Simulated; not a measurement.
# CHSi (quartet): wave-function methods side by side at scale of all distances = 1.000, 6-31G

How much of the correlation energy of CHSi (quartet) does each wave-function method recover here?

Program: an electronic-structure code, Gaussian basis. Level of theory: 6-31G, core rule «outside noble gas», up to 6 orbitals frozen. These are calculated values, not measurements.

Plan: UHF; CCSD(T) on ROHF; CCSD(T) on UHF; BCCD(T) on ROHF; CISD; CCSDT(Q) on ROHF; CCSDT(Q) on UHF; CCSDTQ on ROHF; CASSCF and MRCISD+Q, 5 electrons in 5 orbitals; CASSCF and NEVPT2, 5 electrons in 5 orbitals; CASSCF and MRCISD+Q, 9 electrons in 9 orbitals; CASSCF and NEVPT2, 9 electrons in 9 orbitals; Full CI.

16 further runs of the same task are left out: 15 that didn't finish, 1 set aside as unsound or not needed.

## 1. What is computed

The geometry derives from a PBE0/def2-TZVP stationary point (not a proven minimum). All distances are scaled together.

3 atoms, charge 0, spin multiplicity 4.

Atoms are counted from 1 here; the program's logs count them from 0.

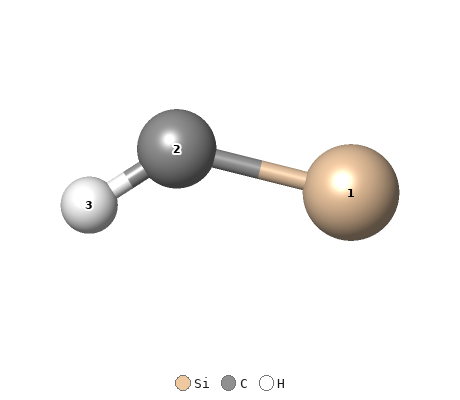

The structure; silicon light orange, carbon grey, hydrogen white; atoms are numbered from 1 in the order of the file.

In the tables R marks a restricted open-shell determinant and U an unrestricted one; 'pair' is the active space of 5 electrons in 5 orbitals; 'valence' is the active space of 9 electrons in 9 orbitals; energies count from the table's Hartree-Fock row.

## 2. UHF

in.yaml

```yaml
crystal:
  periodic: [false, false, false]
  atoms:
    - {symbol: Si, position_ang: [0.000000, 0.032553, 0.617233]}
    - {symbol: C, position_ang: [0.000000, -0.127023, -1.268554]}
    - {symbol: H, position_ang: [0.000000, 0.606549, -2.082531]}
basis:
  gaussian: {orbitals: 6-31G}
magnetization: {spin_polarized: true, initial_magnetization: 3}
hamiltonian: {xc: hf}
output: {orbitals: {seedname: orbitals}}
```

Run with:

```
> dft run in.yaml --threads 1 --pin off --events-out ev --progress --plain --max-ram 2393MiB
```

Log:

```text
Functional definition: HF
  name "HF"
  cite "Fock, Z. Phys. 61, 126 (1930) doi:10.1007/BF01340294"
  parent pbe
  exchange = exact_x
  correlation = 0
299 factors; integrals over basis functions are off by at most 2.7e-4 eV
mean field evaluation 1: about -8901.6961 eV, gradient 7.4e0 eV
mean field evaluation 2: about -8901.6983 eV, gradient 7.4e0 eV
mean field evaluation 4: about -8902.6307 eV, gradient 1.8e0 eV
mean field evaluation 8: about -8902.7835 eV, gradient 5.5e-2 eV
mean field evaluation 16: about -8902.7832 eV, gradient 4.4e-6 eV
mean field evaluation 32: about -8902.5122 eV, gradient 6.6e-1 eV
mean field evaluation 64: about -8902.1923 eV, gradient 3.3e0 eV
mean field -8902.78322788 eV, -327.1712491014 hartree, gradient 4.4e-6 eV, S^2 3.770135; 3 other end points of the search recorded, 0 dependent functions left out
reference -8902.78322788 eV, -327.1712491014 hartree; 12, 9 occupied and 12, 15 virtual orbitals, 299 factors
Total energy: -8902.78322788 eV, -327.1712491014 hartree
```

Wall time 0.27 s (1 thread of Arm Neoverse V1, shared host).

From the report: ⟨S²⟩ of the determinant 3.770 (pure quartet: 3.75).

## 3. CCSD(T) on ROHF

in.yaml: that of step 2 with these lines changed.

```diff
@@ -8,4 +8,3 @@
   gaussian: {orbitals: 6-31G}
-magnetization: {spin_polarized: true, initial_magnetization: 3}
-hamiltonian: {xc: hf}
-output: {orbitals: {seedname: orbitals}}
+magnetization: {spin_polarized: false, initial_magnetization: 3}
+correlation: {method: ccsd_t, electrons: outside_noble_gas}
```

Launched as before.

Log (excerpt; [...] marks lines left out):

```text
Functional definition: HF
  name "HF"
  cite "Fock, Z. Phys. 61, 126 (1930) doi:10.1007/BF01340294"
  parent pbe
[...]
299 factors; integrals over basis functions are off by at most 2.7e-4 eV
[...]
mean field -8902.67560752 eV, -327.1672941260 hartree, gradient 3.0e-6 eV, S^2 3.750000; 10 other end points of the search recorded, 0 dependent functions left out
[...]
determinant -8902.67560752 eV, -327.1672941260 hartree, with singles and doubles -8905.50719218 eV, -327.2713529430 hartree
determinant -8902.28819538 eV, -327.1530569926 hartree, with singles and doubles -8905.17844642 eV, -327.2592717592 hartree
determinant -8900.09014960 eV, -327.0722803002 hartree, with singles and doubles -8904.15633418 eV, -327.2217098272 hartree
determinant -8902.67560752 eV, -327.1672941260 hartree, with singles and doubles -8905.50875295 eV, -327.2714103004 hartree
determinant -8902.28819538 eV, -327.1530569926 hartree, with singles and doubles -8905.19775038 eV, -327.2599811667 hartree
6 core orbitals not correlated: weight in the atoms' cores, before any rotation towards them, 1.000 or more for the frozen orbitals, at most 0.000 for the correlated occupied ones
reference -8902.67560752 eV, -327.1672941260 hartree; 6, 3 occupied and 12, 15 virtual orbitals, 299 factors
second order -2.10194999 eV of doubles, -0.05126241 eV of singles
cycle   1  -2.83314749 eV  change   -2.1e-6 eV  update   2.2e-6
perturbative correction -0.05648951 eV, -0.0020759512 hartree
Total energy: -8905.56524452 eV, -327.2734863271 hartree
```

Wall time 1.2 s (1 thread of Arm Neoverse V1, shared host).

From the report: correlation -2.8896 eV; T1 0.028; largest double amplitude 0.07.

## 4. CCSD(T) on UHF

in.yaml: that of step 3 with these lines changed.

```diff
@@ -8,3 +8,3 @@
   gaussian: {orbitals: 6-31G}
-magnetization: {spin_polarized: false, initial_magnetization: 3}
+magnetization: {spin_polarized: true, initial_magnetization: 3}
 correlation: {method: ccsd_t, electrons: outside_noble_gas}
```

Launched as before.

Log (excerpt; [...] marks lines left out):

```text
Functional definition: HF
  name "HF"
  cite "Fock, Z. Phys. 61, 126 (1930) doi:10.1007/BF01340294"
  parent pbe
[...]
299 factors; integrals over basis functions are off by at most 2.7e-4 eV
[...]
mean field -8902.78322788 eV, -327.1712491014 hartree, gradient 1.5e-6 eV, S^2 3.770135; 13 other end points of the search recorded, 0 dependent functions left out
determinant -8902.78322788 eV, -327.1712491014 hartree, with singles and doubles -8905.50774095 eV, -327.2713731101 hartree
determinant -8902.53001832 eV, -327.1619438216 hartree, with singles and doubles -8905.18255625 eV, -327.2594227926 hartree
determinant -8900.79472736 eV, -327.0981730552 hartree, with singles and doubles -8904.06584214 eV, -327.2183843060 hartree
determinant -8900.63275859 eV, -327.0922208125 hartree, with singles and doubles -8904.03220908 eV, -327.2171483141 hartree
[...]
determinant -8899.67135944 eV, -327.0568900457 hartree, with singles and doubles -8902.88649606 eV, -327.1750441370 hartree
determinant -8899.47297110 eV, -327.0495994086 hartree, with singles and doubles -8902.38770565 eV, -327.1567139277 hartree
determinant -8902.78322788 eV, -327.1712491014 hartree, with singles and doubles -8905.50950536 eV, -327.2714379509 hartree
determinant -8902.53001832 eV, -327.1619438216 hartree, with singles and doubles -8905.19737505 eV, -327.2599673737 hartree
6 core orbitals not correlated: weight in the atoms' cores, before any rotation towards them, 1.000 or more for the frozen orbitals, at most 0.000 for the correlated occupied ones
reference -8902.78322788 eV, -327.1712491014 hartree; 6, 3 occupied and 12, 15 virtual orbitals, 299 factors
second order -2.06927827 eV of doubles, -0.00000000 eV of singles
cycle   1  -2.72627860 eV  change   -1.1e-6 eV  update   1.7e-6
perturbative correction -0.05557320 eV, -0.0020422776 hartree
Total energy: -8905.56507969 eV, -327.2734802697 hartree
```

Run time: 1.1 s. Hardware: 1 thread of Arm Neoverse V1, shared host.

From the report: ⟨S²⟩ of the determinant 3.770 (pure quartet: 3.75); correlation -2.7819 eV; T1 0.025; largest double amplitude 0.07.

## 5. BCCD(T) on ROHF

in.yaml: that of step 4 with these lines changed.

```diff
@@ -8,3 +8,3 @@
   gaussian: {orbitals: 6-31G}
-magnetization: {spin_polarized: true, initial_magnetization: 3}
-correlation: {method: ccsd_t, electrons: outside_noble_gas}
+magnetization: {spin_polarized: false, initial_magnetization: 3}
+correlation: {method: bccd_t, electrons: outside_noble_gas}
```

Same command.

Log (excerpt; [...] marks lines left out):

```text
Functional definition: HF
  name "HF"
  cite "Fock, Z. Phys. 61, 126 (1930) doi:10.1007/BF01340294"
  parent pbe
[...]
299 factors; integrals over basis functions are off by at most 2.7e-4 eV
[...]
mean field -8902.67560752 eV, -327.1672941260 hartree, gradient 3.0e-6 eV, S^2 3.750000; 10 other end points of the search recorded, 0 dependent functions left out
[...]
determinant -8902.67560752 eV, -327.1672941260 hartree, with singles and doubles -8905.50719218 eV, -327.2713529430 hartree
determinant -8902.28819538 eV, -327.1530569926 hartree, with singles and doubles -8905.17844642 eV, -327.2592717592 hartree
determinant -8900.09014960 eV, -327.0722803002 hartree, with singles and doubles -8904.15633418 eV, -327.2217098272 hartree
determinant -8902.67560752 eV, -327.1672941260 hartree, with singles and doubles -8905.50875295 eV, -327.2714103004 hartree
determinant -8902.28819538 eV, -327.1530569926 hartree, with singles and doubles -8905.19775038 eV, -327.2599811667 hartree
6 core orbitals not correlated: weight in the atoms' cores, before any rotation towards them, 1.000 or more for the frozen orbitals, at most 0.000 for the correlated occupied ones
reference -8902.67560752 eV, -327.1672941260 hartree; 6, 3 occupied and 12, 15 virtual orbitals, 299 factors
second order -2.10194999 eV of doubles, -0.05126241 eV of singles
cycle   1  -2.82979129 eV  change    3.4e-3 eV  update   6.0e-3
[...]
cycle  10  -2.82610258 eV  change   -2.7e-6 eV  update   6.2e-6
perturbative correction -0.06270589 eV, -0.0023043988 hartree
Total energy: -8905.56441598 eV, -327.2734558790 hartree
```

Wall time 1.3 s (1 thread of Arm Neoverse V1, shared host).

From the report: correlation -2.8888 eV; largest double amplitude 0.07.

## 6. CISD

in.yaml: that of step 5 with these lines changed.

```diff
@@ -9,2 +9,2 @@
 magnetization: {spin_polarized: false, initial_magnetization: 3}
-correlation: {method: bccd_t, electrons: outside_noble_gas}
+correlation: {active_space: {ras: {orbitals: [3, 3, 12], electrons: 9, max_holes: 2, max_particles: 2}, fixed_orbitals: true}}
```

Same command.

Log:

```text
Functional definition: HF
  name "HF"
  cite "Fock, Z. Phys. 61, 126 (1930) doi:10.1007/BF01340294"
  parent pbe
  exchange = exact_x
  correlation = 0
299 factors; integrals over basis functions are off by at most 2.7e-4 eV
mean field evaluation 1: about -8901.4678 eV, gradient 8.4e0 eV
mean field evaluation 2: about -8901.4691 eV, gradient 8.4e0 eV
mean field evaluation 4: about -8902.5932 eV, gradient 2.1e0 eV
mean field evaluation 8: about -8902.6752 eV, gradient 1.3e-1 eV
mean field evaluation 16: about -8900.0902 eV, gradient 4.7e-3 eV
mean field evaluation 32: about -8902.2677 eV, gradient 1.7e0 eV
mean field evaluation 64: about -8900.0901 eV, gradient 1.1e-4 eV
mean field -8902.67560752 eV, -327.1672941260 hartree, gradient 3.0e-6 eV, S^2 3.750000; 10 other end points of the search recorded, 0 dependent functions left out
reference -8902.67560752 eV, -327.1672941260 hartree; 12, 9 occupied and 12, 15 virtual orbitals, 299 factors
state -8905.38411963 eV, -327.2668301103 hartree
Total energy: -8905.38411963 eV, -327.2668301103 hartree
```

Wall time 0.82 s (1 thread of Arm Neoverse V1, shared host).

From the report: 9,322 determinants.

## 7. CCSDT(Q) on ROHF

in.yaml: that of step 6 with these lines changed.

```diff
@@ -9,2 +9,2 @@
 magnetization: {spin_polarized: false, initial_magnetization: 3}
-correlation: {active_space: {ras: {orbitals: [3, 3, 12], electrons: 9, max_holes: 2, max_particles: 2}, fixed_orbitals: true}}
+correlation: {method: ccsdt_q, electrons: outside_noble_gas}
```

Same command.

Log (excerpt; [...] marks lines left out):

```text
Functional definition: HF
  name "HF"
  cite "Fock, Z. Phys. 61, 126 (1930) doi:10.1007/BF01340294"
  parent pbe
[...]
509 factors; integrals over basis functions are off by at most 9.6e-8 eV
[...]
mean field -8902.67566332 eV, -327.1672961766 hartree, gradient 3.4e-6 eV, S^2 3.750000; 10 other end points of the search recorded, 0 dependent functions left out
[...]
determinant -8902.67566332 eV, -327.1672961766 hartree, with singles and doubles -8905.50724942 eV, -327.2713550466 hartree
determinant -8902.28826770 eV, -327.1530596502 hartree, with singles and doubles -8905.17852210 eV, -327.2592745404 hartree
determinant -8900.09019378 eV, -327.0722819237 hartree, with singles and doubles -8904.15636820 eV, -327.2217110775 hartree
determinant -8902.67566332 eV, -327.1672961766 hartree, with singles and doubles -8905.50881006 eV, -327.2714123990 hartree
determinant -8902.28826770 eV, -327.1530596502 hartree, with singles and doubles -8905.19782567 eV, -327.2599839337 hartree
6 core orbitals not correlated: weight in the atoms' cores, before any rotation towards them, 1.000 or more for the frozen orbitals, at most 0.000 for the correlated occupied ones
reference -8902.67566332 eV, -327.1672961766 hartree; 6, 3 occupied and 12, 15 virtual orbitals, 509 factors
second order -2.10197956 eV of doubles, -0.05126152 eV of singles
cycle   1  -2.57771071 eV  change   -4.2e-1 eV  update   6.8e-2
[...]
cycle  22  -2.90834246 eV  change    2.4e-7 eV  update   3.5e-7
perturbative correction -0.00461306 eV, -0.0001695268 hartree
Total energy: -8905.58861884 eV, -327.2743453175 hartree
```

Run time: 3.6 s. Hardware: 1 thread of Arm Neoverse V1, shared host.

From the report: correlation -2.9130 eV; T1 0.029; largest double amplitude 0.07.

## 8. CCSDT(Q) on UHF

in.yaml: that of step 7 with these lines changed.

```diff
@@ -8,3 +8,3 @@
   gaussian: {orbitals: 6-31G}
-magnetization: {spin_polarized: false, initial_magnetization: 3}
+magnetization: {spin_polarized: true, initial_magnetization: 3}
 correlation: {method: ccsdt_q, electrons: outside_noble_gas}
```

Same command.

Log (excerpt; [...] marks lines left out):

```text
Functional definition: HF
  name "HF"
  cite "Fock, Z. Phys. 61, 126 (1930) doi:10.1007/BF01340294"
  parent pbe
[...]
509 factors; integrals over basis functions are off by at most 9.6e-8 eV
[...]
mean field -8902.78328261 eV, -327.1712511128 hartree, gradient 1.4e-6 eV, S^2 3.770135; 13 other end points of the search recorded, 0 dependent functions left out
determinant -8902.78328261 eV, -327.1712511128 hartree, with singles and doubles -8905.50779794 eV, -327.2713752043 hartree
determinant -8902.53009118 eV, -327.1619464992 hartree, with singles and doubles -8905.18263199 eV, -327.2594255759 hartree
determinant -8900.79478615 eV, -327.0981752157 hartree, with singles and doubles -8904.06588293 eV, -327.2183858050 hartree
determinant -8900.63281928 eV, -327.0922230428 hartree, with singles and doubles -8904.03224997 eV, -327.2171498164 hartree
[...]
determinant -8899.47305648 eV, -327.0496025461 hartree, with singles and doubles -8902.38779378 eV, -327.1567171662 hartree
determinant -8902.78328261 eV, -327.1712511128 hartree, with singles and doubles -8905.50956259 eV, -327.2714400542 hartree
determinant -8902.53009118 eV, -327.1619464992 hartree, with singles and doubles -8905.19745062 eV, -327.2599701507 hartree
6 core orbitals not correlated: weight in the atoms' cores, before any rotation towards them, 1.000 or more for the frozen orbitals, at most 0.000 for the correlated occupied ones
reference -8902.78328261 eV, -327.1712511128 hartree; 6, 3 occupied and 12, 15 virtual orbitals, 509 factors
second order -2.06930723 eV of doubles, -0.00000000 eV of singles
cycle   1  -2.47036568 eV  change   -4.0e-1 eV  update   6.6e-2
[...]
cycle  22  -2.80124059 eV  change    3.3e-7 eV  update   3.3e-7
perturbative correction -0.00481461 eV, -0.0001769337 hartree
Total energy: -8905.58933781 eV, -327.2743717394 hartree
```

It took 3.3 s on 1 thread of Arm Neoverse V1, shared host.

From the report: ⟨S²⟩ of the determinant 3.770 (pure quartet: 3.75); correlation -2.8061 eV; T1 0.027; largest double amplitude 0.07.

## 9. CCSDTQ on ROHF

in.yaml: that of step 8 with these lines changed.

```diff
@@ -8,3 +8,3 @@
   gaussian: {orbitals: 6-31G}
-magnetization: {spin_polarized: true, initial_magnetization: 3}
-correlation: {method: ccsdt_q, electrons: outside_noble_gas}
+magnetization: {spin_polarized: false, initial_magnetization: 3}
+correlation: {method: ccsdtq, electrons: outside_noble_gas}
```

The command is unchanged.

Log (excerpt; [...] marks lines left out):

```text
Functional definition: HF
  name "HF"
  cite "Fock, Z. Phys. 61, 126 (1930) doi:10.1007/BF01340294"
  parent pbe
[...]
509 factors; integrals over basis functions are off by at most 9.6e-8 eV
[...]
mean field -8902.67566332 eV, -327.1672961766 hartree, gradient 3.4e-6 eV, S^2 3.750000; 10 other end points of the search recorded, 0 dependent functions left out
[...]
determinant -8902.67566332 eV, -327.1672961766 hartree, with singles and doubles -8905.50724942 eV, -327.2713550466 hartree
determinant -8902.28826770 eV, -327.1530596502 hartree, with singles and doubles -8905.17852210 eV, -327.2592745404 hartree
determinant -8900.09019378 eV, -327.0722819237 hartree, with singles and doubles -8904.15636820 eV, -327.2217110775 hartree
determinant -8902.67566332 eV, -327.1672961766 hartree, with singles and doubles -8905.50881006 eV, -327.2714123990 hartree
determinant -8902.28826770 eV, -327.1530596502 hartree, with singles and doubles -8905.19782567 eV, -327.2599839337 hartree
6 core orbitals not correlated: weight in the atoms' cores, before any rotation towards them, 1.000 or more for the frozen orbitals, at most 0.000 for the correlated occupied ones
reference -8902.67566332 eV, -327.1672961766 hartree; 6, 3 occupied and 12, 15 virtual orbitals, 509 factors
second order -2.10197956 eV of doubles, -0.05126152 eV of singles
cycle   1  -2.57771071 eV  change   -4.2e-1 eV  update   6.8e-2
[...]
cycle  21  -2.91369946 eV  change   -4.4e-8 eV  update   7.1e-7
Total energy: -8905.58936278 eV, -327.2743726570 hartree
```

Wall time 32 s (1 thread of Arm Neoverse V1, shared host).

From the report: correlation -2.9137 eV; T1 0.029; largest double amplitude 0.07.

## 10. CASSCF and MRCISD+Q, 5 electrons in 5 orbitals

in.yaml: that of step 9 with these lines changed.

```diff
@@ -9,2 +9,2 @@
 magnetization: {spin_polarized: false, initial_magnetization: 3}
-correlation: {method: ccsdtq, electrons: outside_noble_gas}
+correlation: {method: fic_mrcisd_q, electrons: outside_noble_gas, active_space: {window: {electrons: 5, orbitals: 5}}}
```

Launched as before.

Log (excerpt; [...] marks lines left out):

```text
Functional definition: HF
  name "HF"
  cite "Fock, Z. Phys. 61, 126 (1930) doi:10.1007/BF01340294"
  parent pbe
[...]
299 factors; integrals over basis functions are off by at most 2.7e-4 eV
[...]
mean field -8902.67560752 eV, -327.1672941260 hartree, gradient 3.0e-6 eV, S^2 3.750000; 10 other end points of the search recorded, 0 dependent functions left out
reference -8902.67560752 eV, -327.1672941260 hartree; 12, 9 occupied and 12, 15 virtual orbitals, 299 factors
state -8903.17114291 eV, -327.1855047158 hartree
contracted CI cycle   1: correlation 0.00000000 eV, 0.0000000000 hartree, residual 9.98e0 eV
contracted CI cycle   2: correlation -2.10111011 eV, -0.0772143724 hartree, residual 2.27e0 eV
contracted CI cycle   3: correlation -2.22974585 eV, -0.0819416486 hartree, residual 7.40e-1 eV
[...]
contracted CI cycle   2: correlation -2.27940653 eV, -0.0837666450 hartree, residual 1.91e0 eV
contracted CI cycle   3: correlation -2.37897424 eV, -0.0874256909 hartree, residual 5.57e-1 eV
contracted CI cycle   4: correlation -2.38731203 eV, -0.0877320990 hartree, residual 1.69e-1 eV
contracted CI cycle   5: correlation -2.38810691 eV, -0.0877613102 hartree, residual 5.41e-2 eV
contracted CI cycle   6: correlation -2.38819306 eV, -0.0877644762 hartree, residual 1.78e-2 eV
contracted CI cycle   7: correlation -2.38820252 eV, -0.0877648239 hartree, residual 5.90e-3 eV
contracted CI cycle   8: correlation -2.38820362 eV, -0.0877648642 hartree, residual 2.23e-3 eV
contracted CI cycle   9: correlation -2.38820376 eV, -0.0877648694 hartree, residual 8.06e-4 eV
state -8903.01094944 eV, -327.1796177144 hartree; corrected -8905.54190448 eV, -327.2726285965 hartree
state -8903.17114291 eV, -327.1855047158 hartree; corrected -8905.58647687 eV, -327.2742666016 hartree
[...]
Total energy: -8905.58647687 eV, -327.2742666016 hartree
```

Wall time 2 s (1 thread of Arm Neoverse V1, shared host).

From the report: 17 determinants; active occupations 1.98, 1.00, 1.00, 1.00, 0.02.

## 11. CASSCF and NEVPT2, 5 electrons in 5 orbitals

in.yaml: that of step 10 with these lines changed.

```diff
@@ -9,2 +9,2 @@
 magnetization: {spin_polarized: false, initial_magnetization: 3}
-correlation: {method: fic_mrcisd_q, electrons: outside_noble_gas, active_space: {window: {electrons: 5, orbitals: 5}}}
+correlation: {method: sc_nevpt2, electrons: outside_noble_gas, active_space: {window: {electrons: 5, orbitals: 5}}}
```

The command is unchanged.

Log (excerpt; [...] marks lines left out):

```text
Functional definition: HF
  name "HF"
  cite "Fock, Z. Phys. 61, 126 (1930) doi:10.1007/BF01340294"
  parent pbe
[...]
299 factors; integrals over basis functions are off by at most 2.7e-4 eV
[...]
mean field -8902.67560752 eV, -327.1672941260 hartree, gradient 3.0e-6 eV, S^2 3.750000; 10 other end points of the search recorded, 0 dependent functions left out
reference -8902.67560752 eV, -327.1672941260 hartree; 12, 9 occupied and 12, 15 virtual orbitals, 299 factors
state -8903.17114291 eV, -327.1855047158 hartree
state -8903.17114291 eV, -327.1855047158 hartree; corrected -8904.87245711 eV, -327.2480268594 hartree
state -8903.03724590 eV, -327.1805840913 hartree
state -8903.03724590 eV, -327.1805840913 hartree; corrected -8904.87392147 eV, -327.2480806739 hartree
state -8903.03724590 eV, -327.1805840913 hartree; corrected -8904.87392147 eV, -327.2480806739 hartree
state -8903.01094944 eV, -327.1796177144 hartree
state -8903.01094944 eV, -327.1796177144 hartree; corrected -8904.91712583 eV, -327.2496684045 hartree
state -8903.01094944 eV, -327.1796177144 hartree; corrected -8904.91712583 eV, -327.2496684045 hartree
the orbitals are reached from a further start. From the first start the search ends at -8903.17113613 eV, -327.1855044666 hartree
WARN: the results are in doubt because another end's mean lies 0.160 eV lower, and its corrected mean 0.045 eV higher
Total energy: -8904.91712583 eV, -327.2496684045 hartree
In doubt: another end's mean lies 0.160 eV lower, and its corrected mean 0.045 eV higher
```

Run time: 1.1 s. Hardware: 1 thread of Arm Neoverse V1, shared host.

From the report: 12 determinants; active occupations 1.96, 1.00, 1.00, 1.00, 0.04. The program marks this result as in doubt; its last lines say why.

[end of part 1 of 2]
